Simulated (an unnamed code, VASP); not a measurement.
# CsBeCl3 in two plane-wave programs

Aim: how closely do two programs agree when they are given the same cell, functional and k mesh? The cell is invented: As first built, before any earlier steps moved the atoms (in the runner's words): it takes the RbSrCl3 structure with some of its atoms replaced by other elements, volume scaled by an estimate. It may not be a known or stable phase. The cell is taken from a series of VASP runs on this material, whose earlier steps may have relaxed, scaled or displaced it; both programs get it as it stands. Valence electrons are named where the data sets of a main pair hold unlike numbers.

Program: the unnamed code. Level of theory: plane waves, with VASP 6.6.1 beside it; band structure at r2SCAN and single point at r2SCAN. Results are calculated unless marked as measured.

## Step 1: Set-up

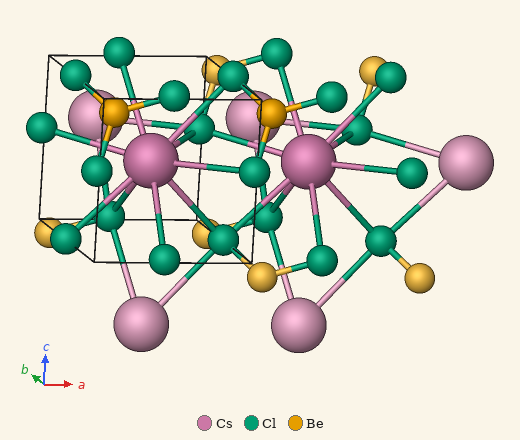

Start, viewed slightly off an axis; caesium pink, chlorine teal, beryllium orange. 2×1×1 cells are drawn. Some periodic images of atoms are drawn too.

Structure file:

```
Cs Cl Be
1.0
     5.33601    0.27579   -0.26442
     0.25498    5.32728   -0.24785
    -0.27434   -0.28098    5.35093
Cs Cl Be
1 3 1
Direct
  0.50751 0.50829 0.49028
  0.43417 0.97181 0.02756
  0.96951 0.43414 0.02817
  0.97188 0.97188 0.56552
  0.11218 0.11294 0.88684
```

## Step 2: VASP: band structure, r2SCAN

The same path points are solved in both programs, so levels can be compared one by one.

Lines of VASP's logs that name or quote its potential files are left out.

The input, INCAR:

```
SYSTEM = CsBeCl3
PREC = Accurate
ENCUT = 400
EDIFF = 1E-06
NELM = 100
ISMEAR = -1
SIGMA = 0.05
LREAL = .FALSE.
ALGO = Normal
METAGGA = R2SCAN
LASPH = .TRUE.
NBANDS = 31
LORBIT = 11
LWAVE = .FALSE.
LCHARG = .FALSE.
KPAR = 2
```

The input, POSCAR:

```
CsBeCl3
1.0
    5.3360101313      0.2757946961     -0.2644201846
    0.2549770736      5.3272805574     -0.2478544734
   -0.2743385505     -0.2809754694      5.3509273583
Cs Cl Be
1 3 1
Direct
    0.5075099571      0.5082876130      0.4902755344
    0.4341686504      0.9718099076      0.0275634845
    0.9695131900      0.4341354151      0.0281716886
    0.9718849815      0.9718791532      0.5655207380
    0.1121792209      0.1129429110      0.8868415544
```

The input, KPOINTS:

```
Automatic mesh
0
Gamma
4 4 4
0 0 0
```

The input, KPOINTS_OPT:

```
Line mode
16
Line-mode
Reciprocal
  0.00000000   0.00000000  -0.50000000 X
  0.00000000   0.00000000   0.00000000 GAMMA

  0.00000000   0.00000000   0.00000000 GAMMA
  0.00000000   0.50000000   0.00000000 Y

  0.00000000   0.50000000  -0.50000000 L
  0.00000000   0.00000000   0.00000000 GAMMA

  0.00000000   0.00000000   0.00000000 GAMMA
  0.50000000   0.00000000   0.00000000 Z

  0.50000000   0.00000000  -0.50000000 N
  0.00000000   0.00000000   0.00000000 GAMMA

  0.00000000   0.00000000   0.00000000 GAMMA
  0.50000000   0.50000000   0.00000000 M

  0.50000000   0.50000000  -0.50000000 R
  0.00000000   0.00000000   0.00000000 GAMMA
```

Potentials, in the order of the species: Cs_sv, Cl and Be (PBE family, release 64).

Run with:

```bash
mpirun -np 2 vasp_std
```

Numbers of over 12 decimals in the logs are rounded to 6 here.

Log:

```text
[banner, memory and clock lines left out]
running    2 mpi-ranks, on    1 nodes
 distrk:  each k-point on    1 cores,    2 groups
 distr:  one band on    1 cores,    1 groups

 POSCAR found type information on POSCAR CsClBe
 POSCAR found :  3 types and       5 ions
|                                                                             |
|               ----> ADVICE to this user running VASP <----                  |
|                                                                             |
|     You enforced a specific xc type in the INCAR file but a different       |
|     [... a line on the potential file left out ...]
|     I HOPE YOU KNOW WHAT YOU ARE DOING!                                     |
|                                                                             |

 LDA part: xc-table for (None), standard interpolation
 POSCAR, INCAR and KPOINTS ok, starting setup
 FFT: planning ... GRIDC
 FFT: planning ... GRID_SOFT
 FFT: planning ... GRID
 WAVECAR not read
 entering main loop
       N       E                     dE             d eps       ncg     rms          rms(c)
DAV:   1     0.131948356018E+03    0.13195E+03   -0.11257E+04  2232   0.716E+02
DAV:   2    -0.499114838765E+02   -0.18186E+03   -0.17171E+03  3059   0.165E+02
DAV:   3    -0.647305026356E+02   -0.14819E+02   -0.14750E+02  2888   0.517E+01
DAV:   4    -0.648982568628E+02   -0.16775E+00   -0.16767E+00  2823   0.669E+00
DAV:   5    -0.649008131591E+02   -0.25563E-02   -0.25562E-02  2927   0.840E-01    0.692E+00
DAV:   6    -0.571650326035E+02    0.77358E+01   -0.11964E+00  2443   0.597E+00    0.527E+00
DAV:   7    -0.571504752433E+02    0.14557E-01   -0.60830E-01  2975   0.318E+00    0.188E+00
DAV:   8    -0.571554550572E+02   -0.49798E-02   -0.61409E-02  2533   0.109E+00    0.101E+00
DAV:   9    -0.571614412184E+02   -0.59862E-02   -0.83170E-03  2730   0.481E-01    0.278E-01
DAV:  10    -0.571614570590E+02   -0.15841E-04   -0.22608E-04  2600   0.805E-02    0.783E-02
DAV:  11    -0.571618732370E+02   -0.41618E-03   -0.43595E-04  2512   0.116E-01    0.204E-02
DAV:  12    -0.571618711065E+02    0.21304E-05   -0.94531E-06  3012   0.161E-02    0.209E-02
DAV:  13    -0.571618709843E+02    0.12222E-06   -0.18444E-06  2588   0.676E-03
   1 F= -.57161871E+02 E0= -.57161871E+02  d E =-.111460E-09
 Start KPOINTS_OPT (optional k-point list driver)
k-point batch [1-36\112]
       N       E                     dE             ncg
DAV:   1    -0.963290036118E+03   -0.11974E+05     2232
DAV:   2    -0.756798579275E+04   -0.66047E+04     2945
DAV:   3    -0.811998285649E+04   -0.55200E+03     2825
DAV:   4    -0.812654934884E+04   -0.65665E+01     2811
DAV:   5    -0.812664578111E+04   -0.96432E-01     2862
DAV:   6    -0.812664798985E+04   -0.22087E-02     2856
DAV:   7    -0.812664804876E+04   -0.58910E-04     2894
DAV:   8    -0.812664805021E+04   -0.14477E-05     2248
DAV:   9    -0.812664805043E+04   -0.22225E-06     1809
[...]
k-point batch [109-112\112]
       N       E                     dE             ncg
DAV:   1     0.136693909334E+05   -0.20650E+03      248
DAV:   2     0.129296773307E+05   -0.73971E+03      316
DAV:   3     0.128648712733E+05   -0.64806E+02      312
DAV:   4     0.128640828168E+05   -0.78846E+00      320
DAV:   5     0.128640718316E+05   -0.10985E-01      328
DAV:   6     0.128640715830E+05   -0.24861E-03      320
DAV:   7     0.128640715764E+05   -0.65834E-05      321
DAV:   8     0.128640715762E+05   -0.15950E-06      248
```

Parts of OUTCAR (step 2):

```text
ion  position               nearest neighbor table
   1  0.508  0.508  0.490-
   2  0.434  0.972  0.028-   5 1.92
   3  0.970  0.434  0.028-   5 1.92
   4  0.972  0.972  0.566-   5 1.92
   5  0.112  0.113  0.887-   4 1.92   2 1.92   3 1.92

  LATTYP: Found a triclinic cell.
 ALAT       =     5.3496714731
 B/A-ratio  =     1.3413663641
 C/A-ratio  =     0.9980304577
 COS(alpha) =     0.0000599593
 COS(beta)  =     0.1013679362
 COS(gamma) =     0.6684996194

 Subroutine GETGRP returns: Found  1 space group operations
 (whereof  1 operations were pure point group operations)

The static configuration has the point symmetry C_1 .

 Found     36 irreducible k-points:

   k-points           NKPTS =     36   k-points in BZ     NKDIM =     36   number of bands    NBANDS=     31

   dimension x,y,z NGX =    36 NGY =   36 NGZ =   36
   dimension x,y,z NGXF=    72 NGYF=   72 NGZF=   72

   ENCUT  =  400.0 eV  29.40 Ry    5.42 a.u.   8.72  8.71  8.75*2*pi/ulx,y,z

   NELECT =      32.0000    total number of electrons

 k-points in reciprocal lattice and weights: Automatic mesh
   0.00000000  0.00000000  0.00000000       0.016
   0.25000000  0.00000000 -0.00000000       0.031
   0.50000000  0.00000000 -0.00000000       0.016
   0.00000000  0.25000000  0.00000000       0.031
   0.25000000  0.25000000 -0.00000000       0.031
   0.50000000  0.25000000  0.00000000       0.031
  -0.25000000  0.25000000  0.00000000       0.031
   0.00000000  0.50000000  0.00000000       0.016
   0.25000000  0.50000000  0.00000000       0.031
[...]
0.25000000  0.50000000  0.50000000       0.031
   0.50000000  0.50000000  0.50000000       0.016

 average (electrostatic) potential at core
       1 -55.1825       2 -97.7125       3 -97.7097       4 -97.7166       5 -39.5885

 E-fermi :  -0.4315

 k-point     1 :       0.0000    0.0000    0.0000
  band No.  band energies     occupation
    ...
     12      -2.3584      2.00000
     13      -2.2786      2.00000
     14      -1.8640      2.00000
     15      -1.8577      2.00000
     16      -1.7107      2.00000
     17       4.6314      0.00000
     18       4.6625      0.00000
     19       5.5997      0.00000
     20       5.6178      0.00000
     21       6.8382      0.00000
    ...

 k-point     2 :       0.2500    0.0000   -0.0000
  band No.  band energies     occupation
    ...
     12      -2.4064      2.00000
     13      -2.2192      2.00000
     14      -2.0330      2.00000
     15      -1.9723      2.00000
     16      -1.7965      2.00000
     17       4.9884      0.00000
     18       5.3126      0.00000
     19       6.0456      0.00000
     20       6.0943      0.00000
     21       6.9235      0.00000
    ...

 k-point     3 :       0.5000    0.0000   -0.0000
  band No.  band energies     occupation
    ...
     12      -2.4467      2.00000
     13      -2.3941      2.00000
     14      -2.0889      2.00000
     15      -2.0220      2.00000
     16      -1.8806      2.00000
     17       5.4285      0.00000
     18       6.1079      0.00000
     19       6.6420      0.00000
     20       6.9994      0.00000
     21       7.4346      0.00000
    ...

  Total       -0.0162960     -0.0271188     -0.0249344      0.0032262     -0.0045597      0.0090972
  in kB       -0.1728947     -0.2877215     -0.2645455      0.0342285     -0.0483766      0.0965180
  external PRESSURE =      -0.2417206 kB  Pullay stress =       0.0000000 kB

  energy-cutoff  :      400.00
  volume of cell :      151.01
      direct lattice vectors                 reciprocal lattice vectors
     5.336010131  0.275794696 -0.264420185     0.188305712 -0.008584587  0.009203537
     0.254977074  5.327280557 -0.247854473    -0.009280523  0.188595834  0.009427300
    -0.274338551 -0.280975469  5.350927358     0.008875398  0.008311528  0.187774965

 POSITION                                       TOTAL-FORCE (eV/Angst)
 -----------------------------------------------------------------------------------
      2.70318      2.71000      2.36325         0.000049      0.000036      0.003146
      2.55696      5.28910     -0.20818        -0.002044     -0.000553      0.002240
      5.27630      2.57223     -0.21322         0.007081     -0.003356     -0.001350
      5.27865      5.28662      2.52819        -0.005924     -0.000382     -0.007112
      0.38409      0.38344      4.68777         0.000838      0.004255      0.003075
 -----------------------------------------------------------------------------------
    total drift:                               -0.002022     -0.003431      0.004780

  FREE ENERGIE OF THE ION-ELECTRON SYSTEM (eV)
  ---------------------------------------------------
  free  energy   TOTEN  =       -57.1618709843 eV

  energy  without entropy=      -57.1618709842  energy(sigma->0) =      -57.16187098

 total charge
# of ion       s       p       d       tot
------------------------------------------
    1        1.858   4.724   0.018   6.601
    2        1.600   3.613   0.000   5.214
    3        1.600   3.613   0.000   5.214
    4        1.600   3.614   0.000   5.214
    5        0.402   0.648   0.000   1.050
--------------------------------------------------
tot          7.061  16.213   0.018  23.292

[... 3 further parts left out ...]
```

Within 0.02 Å the cell has space group Cm; at a tight tolerance a small distortion makes it P1. The PAW data sets were made with PBE, which is usual practice but a small mismatch for other functionals.

## Step 3: unnamed code: band structure, r2SCAN

The unnamed code runs on its default PAW (the set named soft_2) files.

The same cell, functional, mesh and smearing now go to the unnamed code, which takes its cutoff from its data sets.

The input, input.yaml:

```yaml
crystal:
  lattice:
    - [5.3360101313, 0.2757946961, -0.2644201846]
    - [0.2549770736, 5.3272805574, -0.2478544734]
    - [-0.2743385505, -0.2809754694, 5.3509273583]
  atoms:
    - { symbol: Cs, position: [0.5075099571, 0.508287613, 0.4902755344] }
    - { symbol: Cl, position: [0.4341686504, 0.9718099076, 0.0275634845] }
    - { symbol: Cl, position: [0.96951319, 0.4341354151, 0.0281716886] }
    - { symbol: Cl, position: [0.9718849815, 0.9718791532, 0.565520738] }
    - { symbol: Be, position: [0.1121792209, 0.112942911, 0.8868415544] }
hamiltonian:
  xc: r2scan
  pseudopotentials: { kind: paw }
kpoints:
  mp_grid: { grid: [4, 4, 4] }
  band_path:
    path:
      - [0.0, 0.0, -0.5]
      - [0.0, 0.0, -0.4]
      - [0.0, 0.0, -0.26667]
      - [0.0, 0.0, -0.13333]
      - [0.0, 0.0, 0.0]
      - [0.0, 0.1, 0.0]
      - [0.0, 0.2, 0.0]
      - [0.0, 0.33333, 0.0]
      - [0.0, 0.46667, 0.0]
      - [0.0, 0.43333, -0.43333]
      - [0.0, 0.3, -0.3]
      - [0.0, 0.16667, -0.16667]
      - [0.0, 0.06667, -0.06667]
      - [0.03333, 0.0, 0.0]
      - [0.16667, 0.0, 0.0]
      - [0.3, 0.0, 0.0]
      - [0.43333, 0.0, 0.0]
      - [0.46667, 0.0, -0.46667]
      - [0.36667, 0.0, -0.36667]
      - [0.23333, 0.0, -0.23333]
      - [0.1, 0.0, -0.1]
      - [0.0, 0.0, 0.0]
      - [0.13333, 0.13333, 0.0]
      - [0.26667, 0.26667, 0.0]
      - [0.36667, 0.36667, 0.0]
      - [0.5, 0.5, 0.0]
      - [0.5, 0.5, -0.5]
      - [0.4, 0.4, -0.4]
      - [0.26667, 0.26667, -0.26667]
      - [0.13333, 0.13333, -0.13333]
      - [0.0, 0.0, 0.0]
    npoints: 1
scf:
  occupations: { method: fermi_dirac, width: 0.05 }
  n_extra_bands: 8
output:
  forces: true
  stress: true
  eigenvalues: true
```

Run with:

```bash
dft run input.yaml --threads 2 --pin off --max-ram 4608MiB --backend cpu --events-out ev --progress --plain --runs-dir out
```

Log:

```text
scf.n_extra_bands = 8 over 16 filled bands (N_el = 32.0): the run solves 24 bands
Engine: dft, aarch64-unknown-linux-gnu
Pseudopotentials: kind: paw
Pseudopotential: Cs, paw, valence charge 9, recommended cutoff 500 eV (meta_gga), Cs.paw
Pseudopotential: Cl, paw, valence charge 7, recommended cutoff 500 eV (meta_gga), Cl.paw
Pseudopotential: Be, paw, valence charge 2, recommended cutoff 500 eV (meta_gga), Be.paw
Functional definition: r2SCAN
  parameter k0 = 0.174
  parameter k1 = 0.065
  parameter a1 = 4.9479
  exchange = r2scan_x(k0 = k0, k1 = k1, a1 = a1)
  correlation = r2scan_c
Crystal: 5 atoms, lattice volume = 151.011 Å³
Basis set: ecut = 500 eV, 3831 PW (Γ), exchange–correlation on 160×160×160 points (64 copies of the dense FFT grid, shifted against one another)
Bands: 24, of which v1, the nominal top of the filled ones, is band 16 counted from 1 (15 counted from 0)
Symmetry: 1 space group operations
Space group: P1 (ITA 1), of the structure as read, at distance tolerance 5.3e-5 Å
k-points: 36 of 64 (time reversal used)
Non-local potential: Cs, projectors of the file, l = 0: 3, l = 1: 2, l = 2: 2, l = 3: 2
Non-local potential: Cl, projectors of the file, l = 0: 2, l = 1: 2, l = 2: 2
Non-local potential: Be, projectors of the file, l = 0: 2, l = 1: 2, l = 2: 1
PAW form: soft (Blöchl's): semilocal exchange-correlation on the pseudo side does not see the compensation charge
PAW frozen core: Cs, regenerated for the run's functional (the file was generated under x = pbe(κ = 0.804, μ = 0.219515), c = pbe(β = 0.066725))
PAW frozen core: Cl, regenerated for the run's functional (the file was generated under x = pbe(κ = 0.804, μ = 0.219515), c = pbe(β = 0.066725))
PAW frozen core: Be, regenerated for the run's functional (the file was generated under x = pbe(κ = 0.804, μ = 0.219515), c = pbe(β = 0.066725))
PAW one-centre angular grid: Cs, 302 points (default); XC on 160 Gauss nodes
PAW one-centre angular grid: Cl, 302 points (default); XC on 160 Gauss nodes
PAW one-centre angular grid: Be, 302 points (default); XC on 255 of its mesh's 2635 points in the sphere
Initial density: superposition of atomic densities (neutral atoms: chi_scale 0, normalization atom), corrected by the library's trained network
Initial wavefunctions: pseudopotential atomic-orbital guess
Functional: x = r2scan, c = r2scan; τ floored in thin density (d = 2e-4 eV/Å³)
SCF iter   1: F=—  HF=-9039.470208 eV  |F-HF|=—  |Δ(HF+E_count)|=         —  Δρ=4.11e-3  dr2=2.60e-2  dr2_τ=4.01e-2  ethr=1.77e-3  ⟨swp⟩=8.9  Hψ=5468  notcnv=0  defer=3
preconditioner: auto → Resta (q_TF=auto, 2.107 Å⁻¹)  ε∞=2.5  [insulator: Δε(μ)=6.065 eV  Ē_g=13.369 eV  σ=0.050 eV  W_gap=1.00  n_scr=20 (ndim 8)  ℏωp=16.6 eV  f_vac=0.033  D(μ)=0.00/eV (n_scr^D=0)  ε∞_Penn≈2.5]
SCF iter   2: F=—  HF=-9039.554827 eV  |F-HF|=—  |Δ(HF+E_count)|=   8.46e-2  Δρ=2.30e-3  dr2=6.17e-3  dr2_τ=2.19e-4  ethr=8.11e-5  ⟨swp⟩=2.7  Hψ=1918  notcnv=0  defer=99
SCF iter   3: F=—  HF=-9039.553808 eV  |F-HF|=—  |Δ(HF+E_count)|=   1.02e-3  Δρ=3.71e-4  dr2=2.70e-4  dr2_τ=4.23e-5  ethr=1.93e-5  ⟨swp⟩=2.0  Hψ=1244  notcnv=0  defer=99
SCF iter   4: F=—  HF=-9039.553801 eV  |F-HF|=—  |Δ(HF+E_count)|=   7.55e-6  Δρ=9.77e-5  dr2=1.00e-5  dr2_τ=1.91e-6  ethr=8.45e-7  ⟨swp⟩=2.1  Hψ=1327  notcnv=0  defer=99
SCF iter   5: F=—  HF=-9039.553808 eV  |F-HF|=—  |Δ(HF+E_count)|=   7.48e-6  Δρ=2.70e-5  dr2=1.22e-6  dr2_τ=1.22e-7  ethr=3.13e-8  ⟨swp⟩=2.9  Hψ=1395  notcnv=0  defer=99
SCF iter   6: F=-9039.553809 eV  HF=-9039.553809 eV  |F-HF|=4.65e-8  |Δ(HF+E_count)|=   1.04e-6  Δρ=5.03e-6  dr2=5.56e-8  dr2_τ=2.83e-9  ethr=3.13e-10  ⟨swp⟩=10.2  Hψ=5176  notcnv=0
SCF 1 converged in 6 iterations: F = -9039.553809 eV  dr2 = 5.56e-8
  greatest PAW one-centre occupation: 0.931 electrons in one spin orbital (limit 2), on the Cl atom at site 3 (counted from 0), in its partial waves of l = 0
NSCF: frozen V_eff on 31 k-points
SCF converged after 6 iterations
Free energy (F): -9039.553809 eV
Harris-Foulkes:  -9039.553809 eV  (|F-HF|=4.65e-8)
Internal energy: -9039.553809 eV  (E = F + TS)
E sigma→0 (E₀):  -9039.553809 eV
Fermi energy:    3.596164 eV
--- Per-component energies (eV) ---
  E_band       = -162.027164
  E_kinetic    = 644.877968
  E_local      = -1079.324944  (includes V_loc(G=0)·N_el)
  E_nonlocal   = 118.684528
  E_hartree    = 348.233687
  E_xc         = -494.152239
  E_vxc        = -565.113698  (∫ρ·V_xc dr)
  E_paw        = -7153.842435  (= ΣΔE_a)
  E_vpaw       = -7.018656  (= ΣTr[D̂ρ^β])
  E_aug_tail   = 0.000110  (compensation charges beyond the density's cutoff)
  E_vtau       = 29.399864  (kinetic-family band-sum trace: ∫τ·v_τ [+ j·A + Jᵃ·Aᵃ] dr)
  E_ewald      = -1423.659116
  E_core_change = -0.371368  (= ΣΔE_core)
  E_smearing   = -0.000000  (= −TS)
  E_closure    = -0.000000  (closes the sum)
  Σ components = -9039.553809   (vs F -9039.553809, Δ=0.00e0)
--- Forces (eV/Å), atoms counted from 1 ---
  atom   1  Cs     0.00100744     0.00048281     0.00251890
  atom   2  Cl     0.01468043    -0.00515101     0.00680904
  atom   3  Cl     0.00082783     0.01297662     0.00355749
  atom   4  Cl    -0.01011161    -0.00485470    -0.02361774
  atom   5  Be    -0.00625606    -0.00330858     0.01059058
  max |Σ_I F_I| component: 1.48e-4 eV/Å
--- Stress (GPa, compression-positive) ---
        0.077145      -0.009597       0.022492
       -0.009594       0.065420       0.008083
        0.022493       0.008088       0.068479
  P = ⅓ Tr σ = 0.0703 GPa (0.703 kbar)
--- Band table (eV; the first three rows and the last of 36) ---
  k-point 0: bands = [... 12 lower, -0.2754, 0.1385, 0.1448, 0.2917, 6.6152, 6.6645, 7.5938, 7.6118, ... 4 higher]
  k-point 1: bands = [... 12 lower, -0.2190, -0.0258, 0.0288, 0.2110, 6.9644, 7.3117, 8.0283, 8.0835, ... 4 higher]
  k-point 2: bands = [... 12 lower, -0.3918, -0.0859, -0.0159, 0.1309, 7.3996, 8.0966, 8.6226, 8.9777, ... 4 higher]
  k-point 35: bands = [... 12 lower, -0.1379, 0.2657, 0.2761, 0.5592, 7.3933, 8.5565, 8.5625, 9.1221, ... 4 higher]
```

Run time: 42 s. Hardware: 2 threads of Arm Neoverse N1, shared host; peak memory 0.62 GiB.

(Part 1 of 2 ends here.)

[Lines on the potential files, build, host, timing and source positions are cut from VASP's logs without a mark.]

[Logs are printed without paths, hosts, clocks, repeated set-up lines and the standing remarks that a program may print on its own settings, such as how far it seeks lower states.]

[Hosts, paths, dates, database ids (printed as entryN), source tags and the programs' standing remarks are cut or masked in the printed files.]
